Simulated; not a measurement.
## Run report: CH$_{3}$F$_{2}$Si (charge +1), geometry relaxation

- system: CH$_{3}$F$_{2}$Si, charge +1
- method: RKS PBE0-D4/def2-TZVP

Figures and captions count atoms from 1; the log counts them from 0 in places.

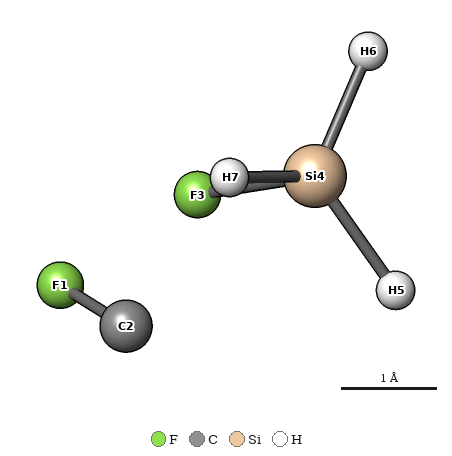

**Figure 1.** The starting structure (ball-and-stick view, seen at a tilt; atoms are numbered from 1 in the order of the input). Bond lengths as drawn: C–F 1.22 Å, F–Si 1.86 Å and H–Si 1.49 Å.

**Key numbers**

- outcome: converged
- total energy: −14379.0407 eV
- mean-field energy: −14378.9735 eV
- dispersion energy: −0.0672 eV
- SCF solution under orbital rotations: stable
- largest force (length of the vector) at the end: 0.001 eV/Å
- hardware: 2 threads of Arm Neoverse V2, 23 GiB of memory available, shared host
- wall time: 75 s (CPU time 2.4 min)
- peak memory: 0.38 GiB

**Input file**
```yaml
crystal:
  periodic: [false, false, false]
  atoms:
    - {symbol: F, position_ang: [1.527348, -1.539804, 1.841530]}
    - {symbol: C, position_ang: [0.887358, -1.598352, 0.802060]}
    - {symbol: F, position_ang: [0.422732, -0.028854, 0.667664]}
    - {symbol: Si, position_ang: [-0.597441, 0.722144, -0.689806]}
    - {symbol: H, position_ang: [-1.645239, -0.320488, -0.864991]}
    - {symbol: H, position_ang: [-0.988108, 1.969831, 0.018628]}
    - {symbol: H, position_ang: [0.419904, 0.836493, -1.769764]}
basis:
  gaussian: {orbitals: def2-TZVP}
total_charge: 1
hamiltonian: {xc: pbe0, dispersion: d4}
relax: {f_tol: 0.005, max_steps: 200}
```

Run as:
```bash
dft run in.yaml --threads 2 --pin off --events-out ev --progress --plain --max-ram 4352MiB
```

**The program's output**
```
Functional definition: PBE0
  name "PBE0"
  cite "Adamo & Barone, J. Chem. Phys. 110, 6158 (1999) doi:10.1063/1.478522"
  cite "Perdew, Burke & Ernzerhof, Phys. Rev. Lett. 77, 3865 (1996) doi:10.1103/PhysRevLett.77.3865"
  parent pbe
  parameter a = 0.25
  parameter kappa = 0.804
  parameter beta = 0.06672455060314922
  exchange = (1 - a)*pbe_x(kappa = kappa, mu = beta*pi^2/3) + a*exact_x
  correlation = pbe_c(beta = beta)
892 factors; their error is unknown
mean field evaluation 1: about -14372.3328 eV, gradient 7.0e1 eV
mean field evaluation 2: about -14347.3343 eV, gradient 1.4e2 eV
mean field evaluation 4: about -14378.6935 eV, gradient 1.1e1 eV
mean field evaluation 8: about -14378.9267 eV, gradient 2.3e-1 eV
mean field -14378.92676456 eV, -528.4158122109 hartree, gradient 4.3e-5 eV, S^2 0.000000; 0 other end points of the search recorded, 0 dependent functions left out
the calculation of the forces begins
reference -14378.92679442 eV, -528.4158133082 hartree; 20, 20 occupied and 128, 128 virtual orbitals, 892 factors
relax step   1: F+E_penalty+E_count = -14378.99357012 eV  Δ(F+E_penalty+E_count) = +0.000e0 eV  max|allowed force component| = 1.025e0 eV/Å  Δτ_max = 0.0000 Å  (26 SCF iters, accepted)
these checks for a lower state are left out or cut short: starts, cluster_reference, orbital_swaps, neighbouring_geometries, increment
892 factors; their error is unknown
mean field evaluation 16: about -14378.8923 eV, gradient 1.8e0 eV
mean field -14378.95716867 eV, -528.4169295415 hartree, gradient 1.4e-5 eV, S^2 0.000000; 0 other end points of the search recorded, 0 dependent functions left out
[... from here on the field's lines of each further geometry are left out, up to the last ...]
relax step   2: F+E_penalty+E_count = -14379.02417209 eV  Δ(F+E_penalty+E_count) = -3.060e-2 eV  max|allowed force component| = 3.756e-1 eV/Å  Δτ_max = 0.0308 Å  (31 SCF iters, accepted)
relax step   3: F+E_penalty+E_count = -14379.03462702 eV  Δ(F+E_penalty+E_count) = -1.045e-2 eV  max|allowed force component| = 1.181e-1 eV/Å  Δτ_max = 0.0191 Å  (31 SCF iters, accepted)
relax step   4: F+E_penalty+E_count = -14379.03581605 eV  Δ(F+E_penalty+E_count) = -1.189e-3 eV  max|allowed force component| = 9.418e-2 eV/Å  Δτ_max = 0.0059 Å  (31 SCF iters, accepted)
relax step   5: F+E_penalty+E_count = -14379.03657126 eV  Δ(F+E_penalty+E_count) = -7.552e-4 eV  max|allowed force component| = 1.505e-1 eV/Å  Δτ_max = 0.0336 Å  (31 SCF iters, accepted)
relax step   6: F+E_penalty+E_count = -14379.03798472 eV  Δ(F+E_penalty+E_count) = -1.413e-3 eV  max|allowed force component| = 2.220e-2 eV/Å  Δτ_max = 0.0071 Å  (31 SCF iters, accepted)
relax step   7: F+E_penalty+E_count = -14379.03817484 eV  Δ(F+E_penalty+E_count) = -1.901e-4 eV  max|allowed force component| = 2.193e-2 eV/Å  Δτ_max = 0.0052 Å  (32 SCF iters, accepted)
relax step   8: F+E_penalty+E_count = -14379.03830265 eV  Δ(F+E_penalty+E_count) = -1.278e-4 eV  max|allowed force component| = 4.881e-2 eV/Å  Δτ_max = 0.0235 Å  (30 SCF iters, accepted)
relax step   9: F+E_penalty+E_count = -14379.03856990 eV  Δ(F+E_penalty+E_count) = -2.673e-4 eV  max|allowed force component| = 2.062e-2 eV/Å  Δτ_max = 0.0328 Å  (30 SCF iters, accepted)
relax step  10: F+E_penalty+E_count = -14379.03836886 eV  Δ(F+E_penalty+E_count) = +2.010e-4 eV  max|allowed force component| = 1.516e-1 eV/Å  Δτ_max = 0.0469 Å  (29 SCF iters, rejected (line search))
relax step  11: F+E_penalty+E_count = -14379.03866612 eV  Δ(F+E_penalty+E_count) = -9.621e-5 eV  max|allowed force component| = 2.065e-2 eV/Å  Δτ_max = 0.0162 Å  (30 SCF iters, accepted)
relax step  12: F+E_penalty+E_count = -14379.03877687 eV  Δ(F+E_penalty+E_count) = -1.108e-4 eV  max|allowed force component| = 4.426e-2 eV/Å  Δτ_max = 0.0229 Å  (30 SCF iters, accepted)
relax step  13: F+E_penalty+E_count = -14379.03889388 eV  Δ(F+E_penalty+E_count) = -1.170e-4 eV  max|allowed force component| = 8.229e-2 eV/Å  Δτ_max = 0.0236 Å  (30 SCF iters, accepted)
relax step  14: F+E_penalty+E_count = -14379.03907160 eV  Δ(F+E_penalty+E_count) = -1.777e-4 eV  max|allowed force component| = 8.243e-2 eV/Å  Δτ_max = 0.0184 Å  (30 SCF iters, accepted)
relax step  15: F+E_penalty+E_count = -14379.03932866 eV  Δ(F+E_penalty+E_count) = -2.571e-4 eV  max|allowed force component| = 6.555e-2 eV/Å  Δτ_max = 0.0275 Å  (30 SCF iters, accepted)
relax step  16: F+E_penalty+E_count = -14379.03820529 eV  Δ(F+E_penalty+E_count) = +1.123e-3 eV  max|allowed force component| = 2.083e-1 eV/Å  Δτ_max = 0.0346 Å  (29 SCF iters, rejected (line search))
relax step  17: F+E_penalty+E_count = -14379.03952723 eV  Δ(F+E_penalty+E_count) = -1.986e-4 eV  max|allowed force component| = 6.478e-3 eV/Å  Δτ_max = 0.0168 Å  (30 SCF iters, accepted)
relax step  18: F+E_penalty+E_count = -14379.03973288 eV  Δ(F+E_penalty+E_count) = -2.057e-4 eV  max|allowed force component| = 2.748e-2 eV/Å  Δτ_max = 0.0319 Å  (29 SCF iters, accepted)
relax step  19: F+E_penalty+E_count = -14379.03269079 eV  Δ(F+E_penalty+E_count) = +7.042e-3 eV  max|allowed force component| = 7.196e-1 eV/Å  Δτ_max = 0.1245 Å  (35 SCF iters, rejected (line search))
relax step  20: F+E_penalty+E_count = -14379.03998682 eV  Δ(F+E_penalty+E_count) = -2.539e-4 eV  max|allowed force component| = 8.637e-3 eV/Å  Δτ_max = 0.0348 Å  (28 SCF iters, accepted)
relax step  21: F+E_penalty+E_count = -14379.03952622 eV  Δ(F+E_penalty+E_count) = +4.606e-4 eV  max|allowed force component| = 2.429e-1 eV/Å  Δτ_max = 0.0735 Å  (30 SCF iters, rejected (line search))
relax step  22: F+E_penalty+E_count = -14379.04006159 eV  Δ(F+E_penalty+E_count) = -7.478e-5 eV  max|allowed force component| = 5.841e-3 eV/Å  Δτ_max = 0.0129 Å  (30 SCF iters, accepted)
relax step  23: F+E_penalty+E_count = -14379.04024382 eV  Δ(F+E_penalty+E_count) = -1.822e-4 eV  max|allowed force component| = 3.350e-2 eV/Å  Δτ_max = 0.0365 Å  (28 SCF iters, accepted)
relax step  24: F+E_penalty+E_count = -14379.04024756 eV  Δ(F+E_penalty+E_count) = -3.746e-6 eV  max|allowed force component| = 1.018e-1 eV/Å  Δτ_max = 0.0321 Å  (29 SCF iters, accepted)
relax step  25: F+E_penalty+E_count = -14379.04038645 eV  Δ(F+E_penalty+E_count) = -1.389e-4 eV  max|allowed force component| = 3.012e-2 eV/Å  Δτ_max = 0.0042 Å  (31 SCF iters, accepted)
relax step  26: F+E_penalty+E_count = -14379.04044704 eV  Δ(F+E_penalty+E_count) = -6.059e-5 eV  max|allowed force component| = 7.511e-3 eV/Å  Δτ_max = 0.0113 Å  (30 SCF iters, accepted)
relax step  27: F+E_penalty+E_count = -14379.04053274 eV  Δ(F+E_penalty+E_count) = -8.570e-5 eV  max|allowed force component| = 3.715e-2 eV/Å  Δτ_max = 0.0348 Å  (29 SCF iters, accepted)
relax step  28: F+E_penalty+E_count = -14379.04055892 eV  Δ(F+E_penalty+E_count) = -2.619e-5 eV  max|allowed force component| = 5.321e-2 eV/Å  Δτ_max = 0.0240 Å  (30 SCF iters, accepted)
relax step  29: F+E_penalty+E_count = -14379.04058835 eV  Δ(F+E_penalty+E_count) = -2.943e-5 eV  max|allowed force component| = 2.363e-2 eV/Å  Δτ_max = 0.0013 Å  (23 SCF iters, accepted)
relax step  30: F+E_penalty+E_count = -14379.04060745 eV  Δ(F+E_penalty+E_count) = -1.910e-5 eV  max|allowed force component| = 2.485e-3 eV/Å  Δτ_max = 0.0053 Å  (31 SCF iters, accepted)
relax step  31: F+E_penalty+E_count = -14379.04061679 eV  Δ(F+E_penalty+E_count) = -9.338e-6 eV  max|allowed force component| = 2.997e-3 eV/Å  Δτ_max = 0.0092 Å  (31 SCF iters, accepted)
relax step  32: F+E_penalty+E_count = -14379.04061992 eV  Δ(F+E_penalty+E_count) = -3.132e-6 eV  max|allowed force component| = 1.705e-2 eV/Å  Δτ_max = 0.0176 Å  (30 SCF iters, accepted)
relax step  33: F+E_penalty+E_count = -14379.04062285 eV  Δ(F+E_penalty+E_count) = -2.930e-6 eV  max|allowed force component| = 5.241e-3 eV/Å  Δτ_max = 0.0060 Å  (31 SCF iters, accepted)
the calculation of the forces begins
reference -14378.97348051 eV, -528.4175289904 hartree; 20, 20 occupied and 128, 128 virtual orbitals, 892 factors
relax step  34: F+E_penalty+E_count = -14379.04062355 eV  Δ(F+E_penalty+E_count) = -6.995e-7 eV  max|allowed force component| = 9.890e-4 eV/Å  Δτ_max = 0.0026 Å  (32 SCF iters, accepted)
892 factors; their error is unknown
mean field evaluation 256: about -14378.9734 eV, gradient 2.2e-1 eV
```

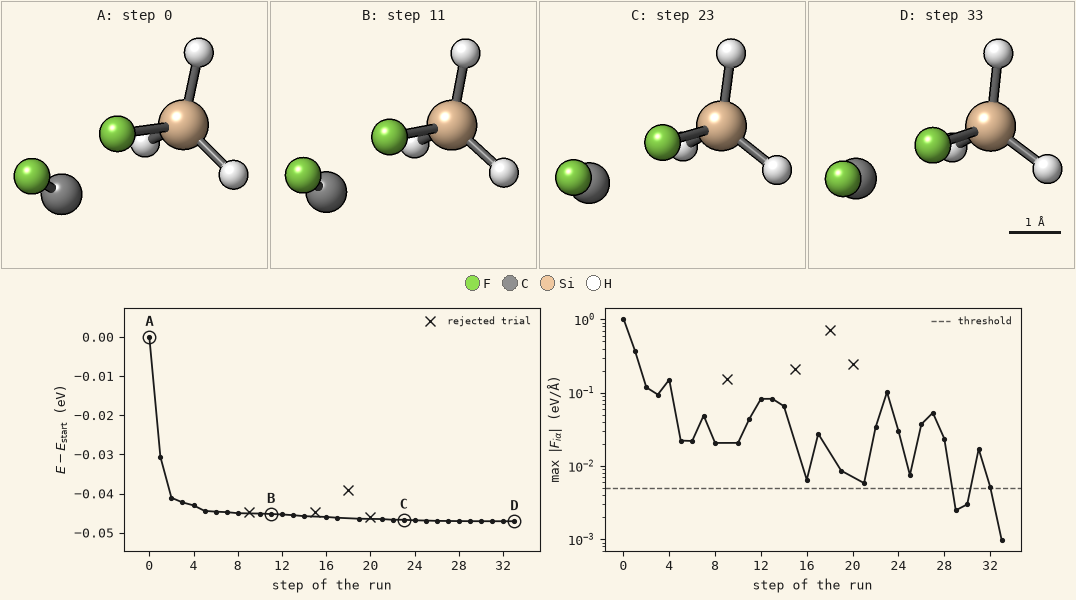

**Figure 2.** Frames of the relaxation (ball-and-stick view, seen at a tilt) above the curves, on which the letters mark them (the first geometry is step 0 here and step 1 in the log).

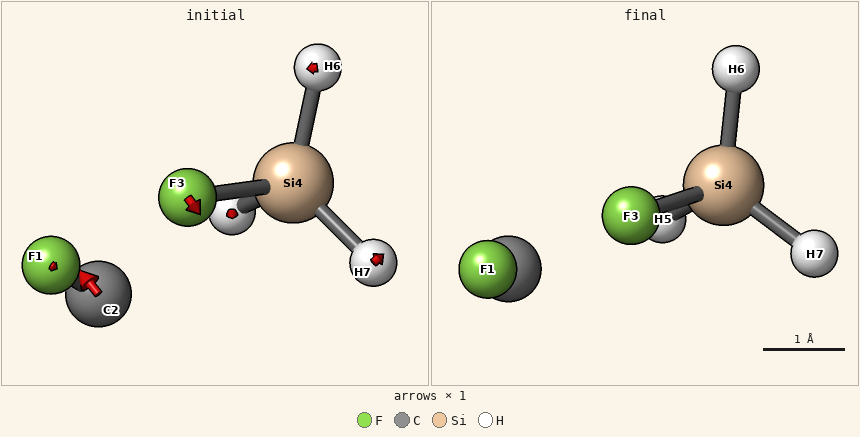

**Figure 3.** Before (left) and after (right) the relaxation, at one scale (ball-and-stick view, seen at a tilt). The red arrows give the displacements, at true length. After 33 geometry steps the energy has fallen by 0.047 eV. Largest force component: 1 eV/Å at the start, 0.00099 eV/Å at the end. The line search rejected the trial steps at points 9, 15, 18, 20 (counted from 0) and went back. The largest move after the best rigid fit is that of C2, 0.42 Å. By element the largest moves are C 0.42 Å, F 0.29 Å, H 0.19 Å, Si 0.05 Å. Distances before and after: F3–Si4 1.857 → 1.783 Å, F1–C2 1.222 → 1.199 Å, Si4–H5 1.489 → 1.470 Å. Among the angles that change: F3–Si4–H6 97.8° → 100.3°. (Atoms are counted from 1 in the order of the input.)

```
mean field -14378.97345025 eV, -528.4175278786 hartree, gradient 5.3e-5 eV, S^2 0.000000; 1 other end points of the search recorded, 0 dependent functions left out
the calculation of the forces begins
reference -14378.97348051 eV, -528.4175289904 hartree; 20, 20 occupied and 128, 128 virtual orbitals, 892 factors
Total energy: -14379.04065381 eV, -528.4199975635 hartree
Atom 0 at     1.585168    -1.511030     1.761574 Å, force    -0.000442     0.000047    -0.000417 eV/Å
Atom 1 at     0.589680    -1.589855     1.098579 Å, force     0.000108    -0.000744     0.000517 eV/Å
Atom 2 at     0.589752    -0.056511     0.437586 Å, force     0.000347     0.000989    -0.000408 eV/Å
Atom 3 at    -0.553548     0.712648    -0.694104 Å, force    -0.000636     0.000008     0.000660 eV/Å
Atom 4 at    -1.527493    -0.370021    -0.898033 Å, force     0.000355    -0.000277    -0.000330 eV/Å
Atom 5 at    -1.002066     1.851132     0.118545 Å, force     0.000228     0.000204    -0.000026 eV/Å
Atom 6 at     0.345060     1.004607    -1.818825 Å, force     0.000040    -0.000227     0.000003 eV/Å
Dipole moment:    -0.068229    -0.103354    -0.003259 e Å
```

**Trajectory as extended XYZ (Å, eV, eV/Å), 15 of the 34 frames kept, from step=1 to step=34**
```
7
Properties=species:S:1:pos:R:3:forces:R:3 step=1 energy=-14378.99357
F     1.5273   -1.5398    1.8415   -0.6552   0.0391  -1.0248
C     0.8874   -1.5984    0.8021    0.5303   0.2545   0.9427
F     0.4227   -0.0289    0.6677   -0.2029  -0.0686  -0.3669
Si   -0.5974    0.7221   -0.6898    0.1987  -0.1145   0.2836
H    -1.6452   -0.3205   -0.8650    0.2637   0.2329   0.0562
H    -0.9881    1.9698    0.0186    0.0955  -0.3012  -0.1614
H     0.4199    0.8365   -1.7698   -0.2302  -0.0422   0.2705
7
Properties=species:S:1:pos:R:3:forces:R:3 step=3 energy=-14379.03463
F     1.5013   -1.5095    1.8117    0.0326   0.0049   0.0538
C     0.8729   -1.5804    0.7887   -0.0055  -0.0868  -0.0381
F     0.4119   -0.0274    0.6461   -0.0847   0.1181  -0.0948
Si   -0.5842    0.7104   -0.6730    0.0765  -0.0505   0.1034
H    -1.6171   -0.3185   -0.8473   -0.0195  -0.0130  -0.0088
H    -0.9749    1.9431    0.0197   -0.0101   0.0221   0.0071
H     0.4168    0.8232   -1.7406    0.0108   0.0053  -0.0226
7
Properties=species:S:1:pos:R:3:forces:R:3 step=6 energy=-14379.03799
F     1.5055   -1.5069    1.8201    0.0190  -0.0197   0.0219
C     0.8811   -1.6062    0.8013   -0.0002   0.0006   0.0049
F     0.4069   -0.0224    0.6308   -0.0131   0.0031  -0.0222
Si   -0.5787    0.7097   -0.6657   -0.0157   0.0216  -0.0170
H    -1.6202   -0.3119   -0.8533    0.0143   0.0092   0.0053
H    -0.9784    1.9469    0.0189    0.0053  -0.0145  -0.0064
H     0.4103    0.8317   -1.7468   -0.0096  -0.0004   0.0136
7
Properties=species:S:1:pos:R:3:forces:R:3 step=8 energy=-14379.03830
F     1.5143   -1.5037    1.8238    0.0308   0.0138   0.0488
C     0.8667   -1.6166    0.8219   -0.0276  -0.0429  -0.0477
F     0.4169   -0.0286    0.6151    0.0023   0.0279   0.0086
Si   -0.5779    0.7118   -0.6681   -0.0213   0.0085  -0.0236
H    -1.6168   -0.3110   -0.8585    0.0049   0.0007   0.0045
H    -0.9802    1.9431    0.0246    0.0065  -0.0085   0.0062
H     0.4035    0.8459   -1.7534    0.0043   0.0004   0.0030
7
Properties=species:S:1:pos:R:3:forces:R:3 step=10 energy=-14379.03837 accepted=F
F     1.5370   -1.4896    1.8245   -0.1052  -0.0565  -0.1435
C     0.8154   -1.6427    0.8768    0.1049   0.0911   0.1516
F     0.4471   -0.0366    0.5761   -0.0089  -0.0209  -0.0191
Si   -0.5756    0.7153   -0.6766    0.0128  -0.0036   0.0192
H    -1.6054   -0.3156   -0.8709   -0.0003  -0.0029  -0.0025
H    -0.9826    1.9277    0.0464    0.0000  -0.0069  -0.0048
H     0.3906    0.8825   -1.7710   -0.0031  -0.0003  -0.0010
7
Properties=species:S:1:pos:R:3:forces:R:3 step=13 energy=-14379.03889
F     1.5351   -1.4937    1.8204   -0.0559  -0.0329  -0.0758
C     0.7989   -1.6385    0.8840    0.0569   0.0519   0.0823
F     0.4603   -0.0310    0.5712   -0.0064  -0.0125  -0.0153
Si   -0.5730    0.7150   -0.6767    0.0077  -0.0013   0.0067
H    -1.5962   -0.3237   -0.8671    0.0040   0.0019   0.0002
H    -0.9856    1.9237    0.0494    0.0000  -0.0066  -0.0062
H     0.3870    0.8892   -1.7760   -0.0063  -0.0006   0.0080
7
Properties=species:S:1:pos:R:3:forces:R:3 step=15 energy=-14379.03933
F     1.5438   -1.4999    1.8065   -0.0517  -0.0202  -0.0600
C     0.7602   -1.6350    0.9083    0.0526   0.0387   0.0656
F     0.4818   -0.0238    0.5602   -0.0044  -0.0163  -0.0109
Si   -0.5688    0.7152   -0.6772    0.0032  -0.0008   0.0021
H    -1.5798   -0.3361   -0.8639    0.0024   0.0018  -0.0002
H    -0.9938    1.9173    0.0522    0.0006  -0.0037  -0.0002
H     0.3831    0.9033   -1.7807   -0.0028   0.0005   0.0036
7
Properties=species:S:1:pos:R:3:forces:R:3 step=17 energy=-14379.03953
F     1.5460   -1.5000    1.8029   -0.0014  -0.0007  -0.0026
C     0.7473   -1.6318    0.9186    0.0006  -0.0026   0.0065
F     0.4900   -0.0247    0.5532    0.0015   0.0003  -0.0019
Si   -0.5678    0.7147   -0.6782   -0.0003   0.0049  -0.0023
H    -1.5757   -0.3393   -0.8649    0.0016  -0.0010   0.0002
H    -0.9945    1.9128    0.0565   -0.0006  -0.0017   0.0005
H     0.3813    0.9092   -1.7828   -0.0014   0.0009  -0.0004
7
Properties=species:S:1:pos:R:3:forces:R:3 step=20 energy=-14379.03999
F     1.5575   -1.5007    1.7924    0.0044  -0.0058   0.0044
C     0.6998   -1.6282    0.9647   -0.0022   0.0041   0.0017
F     0.5199   -0.0293    0.5237   -0.0051   0.0026  -0.0086
Si   -0.5636    0.7152   -0.6825    0.0039  -0.0023   0.0039
H    -1.5599   -0.3499   -0.8707    0.0018   0.0017  -0.0006
H    -0.9984    1.8980    0.0719   -0.0015  -0.0011   0.0007
H     0.3712    0.9360   -1.7941   -0.0013   0.0008  -0.0015
7
Properties=species:S:1:pos:R:3:forces:R:3 step=22 energy=-14379.04006
F     1.5559   -1.5008    1.7942    0.0016  -0.0013  -0.0017
C     0.6922   -1.6264    0.9722   -0.0014  -0.0034   0.0052
F     0.5288   -0.0311    0.5145   -0.0034   0.0047  -0.0014
Si   -0.5627    0.7151   -0.6833    0.0058   0.0005  -0.0023
H    -1.5565   -0.3522   -0.8713    0.0001  -0.0004   0.0003
H    -0.9983    1.8939    0.0768   -0.0009  -0.0016   0.0016
H     0.3672    0.9424   -1.7977   -0.0018   0.0015  -0.0015
7
Properties=species:S:1:pos:R:3:forces:R:3 step=25 energy=-14379.04039
F     1.5690   -1.5048    1.7812   -0.0270  -0.0094  -0.0219
C     0.6475   -1.6170    1.0221    0.0301   0.0207   0.0230
F     0.5550   -0.0375    0.4855   -0.0107  -0.0081  -0.0095
Si   -0.5585    0.7148   -0.6878    0.0091  -0.0006   0.0075
H    -1.5426   -0.3607   -0.8799    0.0002  -0.0007  -0.0004
H    -1.0014    1.8781    0.0922    0.0000  -0.0018  -0.0015
H     0.3576    0.9681   -1.8081   -0.0016  -0.0002   0.0028
7
Properties=species:S:1:pos:R:3:forces:R:3 step=27 energy=-14379.04053
F     1.5763   -1.5080    1.7721   -0.0336  -0.0083  -0.0242
C     0.6190   -1.6060    1.0566    0.0371   0.0183   0.0244
F     0.5723   -0.0443    0.4638   -0.0064  -0.0100  -0.0028
Si   -0.5557    0.7139   -0.6904    0.0021   0.0018   0.0029
H    -1.5342   -0.3660   -0.8866    0.0006  -0.0009  -0.0011
H    -1.0027    1.8661    0.1035    0.0007  -0.0004  -0.0001
H     0.3515    0.9853   -1.8136   -0.0006  -0.0005   0.0009
7
Properties=species:S:1:pos:R:3:forces:R:3 step=29 energy=-14379.04059
F     1.5819   -1.5104    1.7652   -0.0216  -0.0043  -0.0136
C     0.6048   -1.5992    1.0762    0.0236   0.0116   0.0135
F     0.5791   -0.0483    0.4538   -0.0022  -0.0084  -0.0004
Si   -0.5547    0.7135   -0.6917   -0.0004   0.0013  -0.0002
H    -1.5307   -0.3681   -0.8916    0.0004   0.0001   0.0000
H    -1.0034    1.8604    0.1088    0.0001  -0.0003   0.0004
H     0.3494    0.9931   -1.8153    0.0001   0.0000   0.0003
7
Properties=species:S:1:pos:R:3:forces:R:3 step=32 energy=-14379.04062
F     1.5858   -1.5109    1.7613   -0.0162  -0.0031  -0.0102
C     0.5879   -1.5890    1.1014    0.0171   0.0043   0.0101
F     0.5909   -0.0577    0.4356   -0.0016  -0.0006  -0.0005
Si   -0.5536    0.7126   -0.6943    0.0016   0.0002  -0.0007
H    -1.5272   -0.3702   -0.8993   -0.0005  -0.0002   0.0010
H    -1.0017    1.8502    0.1199   -0.0004  -0.0008  -0.0002
H     0.3444    1.0059   -1.8192    0.0001   0.0001   0.0005
7
Properties=species:S:1:pos:R:3:forces:R:3 step=34 energy=-14379.04062
F     1.5852   -1.5110    1.7616   -0.0004   0.0000  -0.0004
C     0.5897   -1.5899    1.0986    0.0001  -0.0007   0.0005
F     0.5898   -0.0565    0.4376    0.0003   0.0010  -0.0004
Si   -0.5535    0.7126   -0.6941   -0.0006   0.0000   0.0007
H    -1.5275   -0.3700   -0.8980    0.0004  -0.0003  -0.0003
H    -1.0021    1.8511    0.1185    0.0002   0.0002   0.0000
H     0.3451    1.0046   -1.8188    0.0000  -0.0002   0.0000
```
